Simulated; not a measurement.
# Single-point calculation, with input and output: C$_{3}$H$_{5}$O (charge +1)

C$_{3}$H$_{5}$O, charge +1, computed with RKS B3LYP-D4/def2-TZVPP.

The geometry comes from this level: PBE0-D4/def2-TZVP.

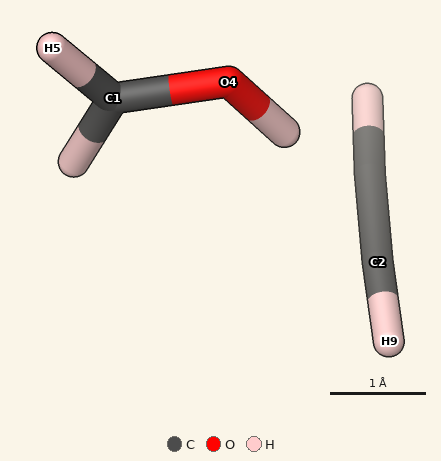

Figure 1. The structure as given in the input (stick view, seen at a tilt; atoms are numbered from 1 in the order of the input).

### The input
```yaml
crystal:
  periodic: [false, false, false]
  atoms:
    - {symbol: C, position_ang: [-0.159251, 1.527280, -0.917278]}
    - {symbol: C, position_ang: [-0.495192, -1.447175, 0.995812]}
    - {symbol: C, position_ang: [0.602795, -1.619855, 0.536032]}
    - {symbol: O, position_ang: [0.248649, 1.213401, 0.200556]}
    - {symbol: H, position_ang: [-0.107975, 2.582552, -1.191149]}
    - {symbol: H, position_ang: [-0.557079, 0.776954, -1.607728]}
    - {symbol: H, position_ang: [1.581349, -1.827900, 0.154769]}
    - {symbol: H, position_ang: [0.183251, 0.187670, 0.428756]}
    - {symbol: H, position_ang: [-1.468152, -1.347767, 1.431355]}
basis:
  gaussian: {orbitals: def2-TZVPP}
total_charge: 1
hamiltonian: {xc: {name: B3LYP}, dispersion: d4}
```

Hardware: 2 threads of Arm Neoverse V2, 23 GiB of memory available, shared host.

Launch command:
```bash
dft run in.yaml --threads 2 --pin off --events-out ev --progress --plain --max-ram 4352MiB
```

### Log
```
Functional definition: B3LYP
  name "B3LYP"
  cite "Stephens, Devlin, Chabalowski & Frisch, J. Phys. Chem. 98, 11623 (1994) doi:10.1021/j100096a001"
  cite "Becke, Phys. Rev. A 38, 3098 (1988) doi:10.1103/PhysRevA.38.3098"
  cite "Lee, Yang & Parr, Phys. Rev. B 37, 785 (1988) doi:10.1103/PhysRevB.37.785"
  cite "Vosko, Wilk & Nusair, Can. J. Phys. 58, 1200 (1980) doi:10.1139/p80-159"
  parameter a0 = 0.2
  parameter ax = 0.72
  parameter ac = 0.81
  exchange = (1 - a0 - ax)*slater_x + ax*b88_x + a0*exact_x
  correlation = (1 - ac)*vwn_rpa_c + ac*lyp_c
986 factors; their error is unknown
mean field evaluation 1: about -5218.6292 eV, gradient 8.0e1 eV
mean field evaluation 2: about -5206.7385 eV, gradient 1.1e2 eV
mean field evaluation 4: about -5230.8288 eV, gradient 4.9e0 eV
mean field evaluation 8: about -5230.8799 eV, gradient 5.2e-1 eV
mean field evaluation 16: about -5230.8803 eV, gradient 2.7e-5 eV
mean field -5230.88026000 eV, -192.2313039372 hartree, gradient 2.7e-5 eV, S^2 0.000000; 0 other end points of the search recorded, 0 dependent functions left out
reference -5230.88050060 eV, -192.2313127789 hartree; 15, 15 occupied and 179, 179 virtual orbitals, 986 factors
Total energy: -5231.03147086 eV, -192.2368608335 hartree
```

### Key numbers

| quantity | value |
| --- | --- |
| outcome | converged |
| total energy | −5231.0315 eV |
| mean-field energy | −5230.8805 eV |
| dispersion energy | −0.1510 eV |
| SCF solution under orbital rotations | stable |
| wall time | 2.3 s (CPU time 4.3 s) |
| peak memory | 0.34 GiB |
